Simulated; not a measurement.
## Zr (P6_3/mmc, 2 atoms in the cell): pressure against volume, fitted and tested on a withheld row

System: Zr (P6_3/mmc, 2 atoms in the cell), 2 Zr in the cell. From the study “Phonons of Zr (P6_3/mmc, 2 atoms in the cell) against volume”.

Method: DFT LDA, scalar-relativistic, plane waves, PAW; PAW set soft_1. Settings shared by all rows: cutoff 420 eV, 15×15×8 k-mesh. The PAW files were made for PBE; the program adapts parts of them to the functional of the run, but their partial waves stay those of PBE, an approximation that was not tested in this session. Only the zone centre was solved, so an instability at another wavevector cannot show here.

Each row is one cell with its response, relaxed at fixed volume as far as symmetry leaves anything free; energies are extrapolated to zero smearing, and E0 is that at rest; shape and atoms are relaxed in each cell where symmetry leaves them free; all runs use 15×15×8 k points and Methfessel-Paxton smearing of 0.2 eV.

The table, with one value held back:

```csv
volume (Å³/atom),pressure (GPa)
19.603,?
20.039,9.50
20.474,6.83
20.91,4.37
21.346,2.10
21.563,1.03
21.781,0.00
22.217,-1.95
22.652,-3.76
23.088,-5.44
```

**Question.** What pressure should the row at volume = 19.603 Å³/atom hold? Fit a suitable law to the other rows.

**Law.** The bulk modulus is B = −dP/d ln V, and it changes with volume, so the pressure is fitted as a parabola in u = ln(V/21.563). In symbols, P = c0 + c1 u + c2 u², with pressure in GPa.

**Fit.** Least squares on 9 rows gives c0 = 1.0293, c1 = -104.565 and c2 = 147.275.

```csv
volume (Å³/atom),u,computed,fit,computed − fit
20.039,-0.073299,9.50,9.485,0.015
20.474,-0.051823,6.83,6.844,-0.014
20.91,-0.030751,4.37,4.384,-0.014
21.346,-0.010115,2.10,2.102,-0.002
21.563,0,1.03,1.029,0.001
21.781,0.010059,0.00,-0.008,0.008
22.217,0.029879,-1.95,-1.964,0.014
22.652,0.049269,-3.76,-3.765,0.005
23.088,0.068334,-5.44,-5.428,-0.012
```

At V = 21.563, where u = 0, the slope gives B = −dP/d ln V = 105 GPa. The fit crosses zero pressure at u = 0.00998, V = 21.78 Å³/atom.

**Prediction.** At volume = 19.603 Å³/atom, u = -0.095296, so the law predicts 12.331 GPa. The computed value is 12.42 GPa, 0.089 above the prediction (0.7 % of it). The row lies beyond the fitted rows, so this is an extrapolation. The miss is 8.3 times the rms residual of the fit, 0.011.

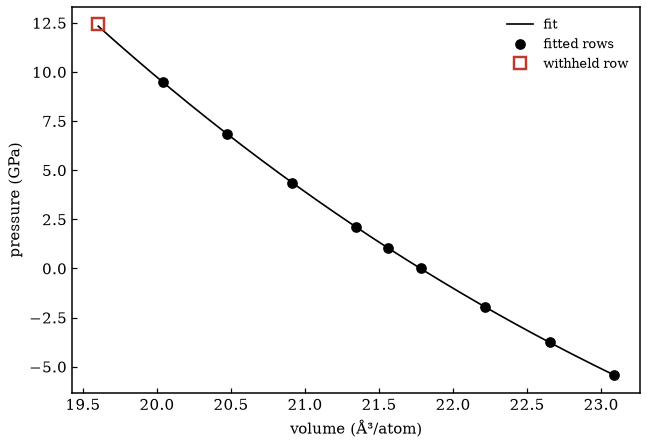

The rows, the fitted law and the withheld row.

Wall times in the study that this comes from, which may hold more runs than are used here (LDA, Zr, 2 atoms, k-mesh 15×15×8, cutoff 420 eV), all on 4 threads of AMD EPYC 7B13 (Zen 3), shared host:

| run | runs | wall time |
| --- | --- | --- |
| cell relaxation | 11 | 3.5 to 6.4 s each |
| DFPT phonons | 10 | 12 to 13 s each |

[Logs are printed without paths, hosts, clocks, repeated set-up lines and the standing remarks that a program may print on its own settings, such as how far it seeks lower states.]

[Hosts, paths, dates, database ids (printed as entryN), source tags and the programs' standing remarks are cut or masked in the printed files.]
